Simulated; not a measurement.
# Band structure of AlGaAs₂

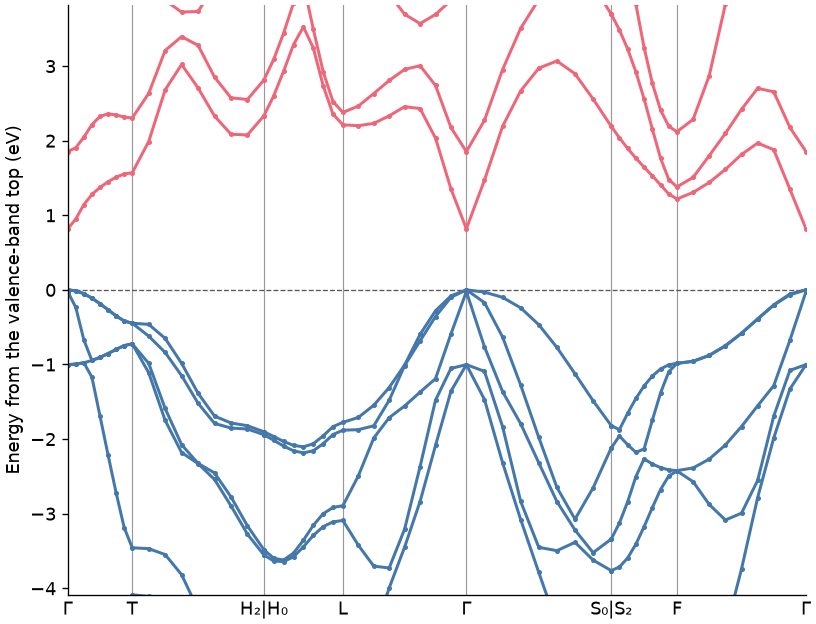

AlGaAs₂, trigonal, space group R3m (No. 160), with a = 4.008 Å and c = 19.631 Å. The plot shows bands calculated with the PBEsol functional (a plane-wave cutoff of 420 eV and 9 × 9 × 9 k-points). Dots are the computed points. Zero is the top of the valence band.

Both band edges lie at Γ on this path. The gap is 0.82 eV and direct on this path, to within 0.01 eV. Gaps from PBEsol tend to fall short of measured ones, often by a third or more. Spin–orbit coupling isn't included. Whether AlGaAs₂ takes this structure at room conditions isn't tested here.

```
point  highest filled (eV)  lowest empty (eV)  difference (eV)
    Γ                 0.00               0.82             0.82
    T                −0.45               1.57             2.02
   H₂                −1.90               2.33             4.24
   H₀                −1.90               2.33             4.24
    L                −1.78               2.21             3.99
   S₀                −1.82               2.19             4.01
   S₂                −1.82               2.19             4.01
    F                −0.98               1.22             2.20
```

Wall times of the underlying runs (PBEsol, AlGaAs2, 4 atoms, k-mesh 9×9×9, cutoff 420 eV), all on 2 threads of AMD EPYC 9R45 (Zen 5), shared host:

| run | dense mesh | wall time |
| --- | --- | --- |
| cell relaxation | – | 11 s |
| SCF, dense-mesh levels and bands, from a saved state | 18×18×18 | 17 s |
